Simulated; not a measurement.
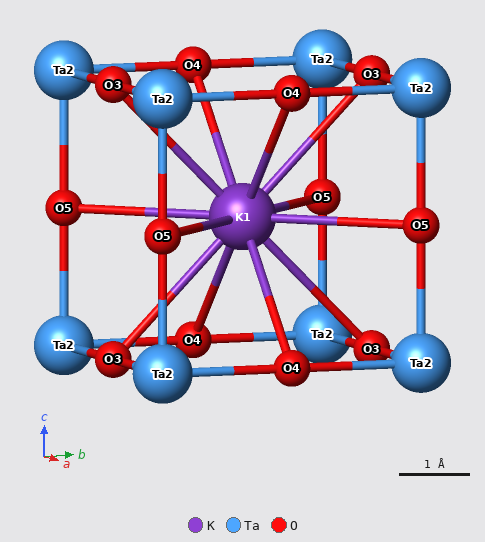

The structure (ball-and-stick view of the cell of the calculation, seen slightly off an axis; atoms are numbered from 1 in the order of the input). An atom can appear more than once, as a periodic image.

**Run report: KTaO3, single-point calculation**

KTaO3 (5 atoms in the cell), computed with DFT PBE, scalar-relativistic, plane waves, PAW, no spin polarisation.

The structure derives from an entry of the Crystallography Open Database. Figures and captions count atoms from 1; the log counts them from 0 in places.

Output:
```
scf.n_extra_bands = 6 over 20 filled bands (N_el = 40.0): the run solves 26 bands
Engine: dft, aarch64-unknown-linux-gnu
Pseudopotentials: kind: paw
Pseudopotential: K, paw, valence charge 9, recommended cutoff 420 eV (normal), K.paw
Pseudopotential: Ta, paw, valence charge 13, recommended cutoff 420 eV (normal), Ta.paw
Pseudopotential: O, paw, valence charge 6, recommended cutoff 420 eV (normal), O.paw
Functional definition: PBE
  parameter kappa = 0.804
  parameter beta = 0.06672455060314922
  exchange = pbe_x(kappa = kappa, mu = beta*pi^2/3)
  correlation = pbe_c(beta = beta)
Crystal: 5 atoms, lattice volume = 63.440 Å³
Basis set: ecut = 420 eV, 1237 PW (Γ), exchange–correlation on 54×54×54 points (8 copies of the dense FFT grid, shifted against one another)
Bands: 26, of which v1, the nominal top of the filled ones, is band 20 counted from 1 (19 counted from 0)
Symmetry: 48 space group operations
Space group: Pm-3m (ITA 221), of the structure as read, at distance tolerance 4.0e-5 Å
k-points: 20 of 216
Non-local potential: K, projectors of the file, l = 0: 3, l = 1: 2, l = 2: 2
Non-local potential: Ta, projectors of the file, l = 0: 3, l = 1: 2, l = 2: 2, l = 3: 1
Non-local potential: O, projectors of the file, l = 0: 2, l = 1: 2, l = 2: 1
PAW form: soft (Blöchl's): semilocal exchange-correlation on the pseudo side does not see the compensation charge
PAW one-centre angular grid: K, 110 points (default); XC on 64 Gauss nodes
PAW one-centre angular grid: Ta, 590 points (default); XC on 64 Gauss nodes
PAW one-centre angular grid: O, 110 points (default); XC on 64 Gauss nodes
Initial density: read from a saved state, or passed on in memory by an earlier SCF of this step, an earlier step, the calling program or the single point that the run made first
Stability of the state it starts from, as read at its close in the unpolarized treatment: not read negative (Ritz values of 1 − χ₀K, real part plus size of imaginary part, from 0.96 to 2.1, by its mixing steps under the symmetry group of the SCF that read it)
Initial wavefunctions: pseudopotential atomic-orbital guess
Functional: x = pbe(κ = 0.804, μ = 0.2195149727645171), c = pbe(β = 0.06672455060314922)
iter 1 solved again at ethr=4.29e-9 eV; its pass at ethr=3.10e-3 eV (dr2=1.71e-6 eV) is discarded
SCF iter   1: F=—  HF=-13178.200023 eV  |F-HF|=—  |Δ(HF+E_count)|=         —  Δρ=1.44e-6  dr2=1.40e-9  ethr=4.29e-9  ⟨swp⟩=3.8  Hψ=4157  notcnv=0
preconditioner: auto → Resta (q_TF=auto, 2.526 Å⁻¹)  ε∞=4.4  [insulator: Δε(μ)=2.222 eV  Ē_g=13.798 eV  σ=0.050 eV  W_gap=1.00  n_scr=18 (ndim 8)  ℏωp=25.5 eV  f_vac=0.012  D(μ)=0.00/eV (n_scr^D=0)  ε∞_Penn≈4.4]
SCF iter   2: F=-13178.200023 eV  HF=-13178.200023 eV  |F-HF|=6.37e-11  |Δ(HF+E_count)|=   1.60e-9  Δρ=8.63e-7  dr2=6.06e-10  ethr=3.50e-12  ⟨swp⟩=6.3  Hψ=1719  notcnv=0
SCF 1 converged in 2 iterations: F = -13178.200023 eV  dr2 = 6.06e-10
  greatest PAW one-centre occupation: 0.999 electrons in one spin orbital (limit 2), on the Ta atom at site 1 (counted from 0), in its partial waves of l = 0
NSCF: frozen V_eff on 1 k-points
SCF converged after 2 iterations
Free energy (F): -13178.200023 eV
Harris-Foulkes:  -13178.200023 eV  (|F-HF|=6.37e-11)
Internal energy: -13178.200023 eV  (E = F + TS)
E sigma→0 (E₀):  -13178.200023 eV
Fermi energy:    9.900255 eV
--- Per-component energies (eV) ---
  E_band       = -251.878829
  E_kinetic    = 1146.680900
  E_local      = -2222.882225  (includes V_loc(G=0)·N_el)
  E_nonlocal   = 170.583183
  E_hartree    = 778.071241
  E_xc         = -576.217185
  E_vxc        = -653.017998  (∫ρ·V_xc dr)
  E_paw        = -9653.105983  (= ΣΔE_a)
  E_vpaw       = -249.392959  (= ΣTr[D̂ρ^β])
  E_aug_tail   = 0.007427  (compensation charges beyond the density's cutoff)
  E_ewald      = -2821.337382
  E_smearing   = -0.000000  (= −TS)
  E_closure    = 0.000000  (closes the sum)
  Σ components = -13178.200023   (vs F -13178.200023, Δ=0.00e0)
--- Forces (eV/Å), atoms counted from 1 ---
  atom   1  K     -0.00000000     0.00000000     0.00000000
  atom   2  Ta     0.00000000    -0.00000000    -0.00000000
  atom   3  O      0.00000000    -0.00000000     0.00000000
  atom   4  O     -0.00000000    -0.00000000     0.00000000
  atom   5  O     -0.00000000     0.00000000     0.00000000
  max |Σ_I F_I| component: 6.73e-29 eV/Å
--- Band table (eV; the first three rows and the last of 20) ---
  k-point 0: bands = ["-58.7004", "-25.2226", "-25.2226", "-25.2226", "-18.5172", "-8.7371", "-8.0455", "-8.0455", "-2.0663", "-2.0663", "-2.0663", "6.3852", "6.3852", "6.3852", "7.7385", "7.7385", "7.7385", "8.1786", "8.1786", "8.1786", "11.0111", "11.0111", "11.0111", "15.4256", "15.6077", "15.6077"]
  k-point 1: bands = ["-58.7003", "-25.2454", "-25.2217", "-25.2217", "-18.5103", "-8.6688", "-8.0397", "-7.8896", "-2.0567", "-2.0567", "-2.0305", "5.7142", "6.3534", "6.3534", "7.3447", "7.3447", "7.5084", "7.6175", "8.0666", "8.0666", "11.0492", "11.8004", "11.8004", "15.6211", "15.8459", "16.6624"]
  k-point 2: bands = ["-58.7001", "-25.2903", "-25.2199", "-25.2199", "-18.4964", "-8.6313", "-8.0282", "-7.4218", "-2.0375", "-2.0375", "-1.9580", "4.1543", "6.2881", "6.2881", "6.7308", "6.7308", "6.8754", "7.3920", "7.9846", "7.9846", "11.1282", "13.1644", "13.1644", "15.6399", "16.7311", "17.6901"]
  k-point 19: bands = ["-58.6993", "-25.3035", "-25.3035", "-25.3035", "-18.4598", "-7.1026", "-7.1026", "-7.1026", "-2.3243", "-2.3243", "-2.3243", "3.2948", "3.4266", "3.4266", "4.8997", "4.8997", "4.8997", "8.7894", "8.7894", "8.7894", "15.3003", "15.3003", "15.3003", "17.7023", "17.7023", "17.7023"]
--- Band densities, each state counted as filled ---
  window                                       electrons  max residual (eV)  cut levels
  e_range: [-1.71, -1.1]                        1.500000             2.3e-6           0
  e_range: [1.1, 1.71]                          0.166667             4.7e-5           0
  e_range: [-6.63, -4.77]                       4.240741             2.3e-6           0
  e_range: [-4.77, -2.94]                       6.759259             2.2e-6           0
  e_range: [-6.64, -1.08]                      18.000000             2.4e-6           0
  e_range: [-12.25, -11.79]                     6.000000             2.1e-6           0
  e_range: [-18.67, -16.97]                     6.000000             2.2e-6           0
```

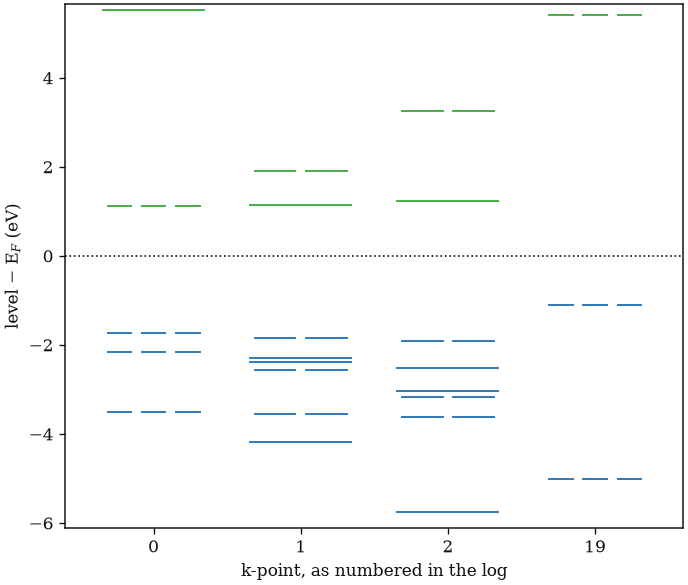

Kohn–Sham levels near the Fermi level (dotted) at the few k-points that the log prints; levels within 0.02 eV of each other stand side by side. Among these points the highest filled and lowest empty levels are 2.22 eV apart, which is the gap on the mesh.

The run was set up as follows.

Input file:
```yaml
crystal:
  lattice:
    - [3.9883, 0.0, 0.0]
    - [0.0, 3.9883, 0.0]
    - [0.0, 0.0, 3.9883]
  atoms:
    - { symbol: K, position: [0.5, 0.5, 0.5] }
    - { symbol: Ta, position: [0.0, 0.0, 0.0] }
    - { symbol: O, position: [0.5, 0.0, 0.0] }
    - { symbol: O, position: [0.0, 0.5, 0.0] }
    - { symbol: O, position: [0.0, 0.0, 0.5] }
basis:
  ecutwfc: 420
  fft_grid_basis: typed
kpoints:
  mp_grid: { grid: [6, 6, 6] }
hamiltonian:
  xc: pbe
  pseudopotentials: { kind: paw }
scf:
  occupations: { method: gaussian, width: 0.05 }
  n_extra_bands: 6
output:
  forces: true
  stress: false
  eigenvalues: true
  bader: false
  write_density: false
  volumetric_format: npy
  band_densities:
    - { e_range: [-1.71, -1.1] }
    - { e_range: [1.1, 1.71] }
    - { e_range: [-6.63, -4.77] }
    - { e_range: [-4.77, -2.94] }
    - { e_range: [-6.64, -1.08] }
    - { e_range: [-12.25, -11.79] }
    - { e_range: [-18.67, -16.97] }
  dos:
    e_range: [-30, 8]
    de: 0.02
    method: { smearing: { sigma: 0.03, scheme: gaussian } }
    projected: { site_lists: { K: [K], O: [O], Ta: [Ta] } }
checkpoint:
  read: start.run
  write: ck
  compress: false
  write_wavefunctions: false
  write_every: 100000
```

Run as:
```bash
dft run input.yaml --threads 2 --pin off --max-ram 4096MiB --backend cpu --events-out ev --progress --plain --runs-dir out
```

Summary:

```json
{"quantity": "outcome", "value": "converged"}
{"quantity": "space group (tolerance 0.01 Å)", "value": "Pm-3m (221)"}
{"quantity": "electrons treated", "value": "40"}
{"quantity": "free energy", "value": "−13178.2000 eV"}
{"quantity": "Fermi energy", "value": "9.900 eV"}
{"quantity": "gap on the k-point mesh", "value": "2.22 eV"}
{"quantity": "largest force (length of the vector)", "value": "under 0.001 eV/Å"}
{"quantity": "hardware", "value": "2 threads of Arm Neoverse N1, 98 GiB of memory available, shared host"}
{"quantity": "wall time", "value": "2.5 s (CPU time 3.9 s)"}
{"quantity": "peak memory", "value": "0.32 GiB"}
```

Spin–orbit coupling is left out, which matters for Ta.
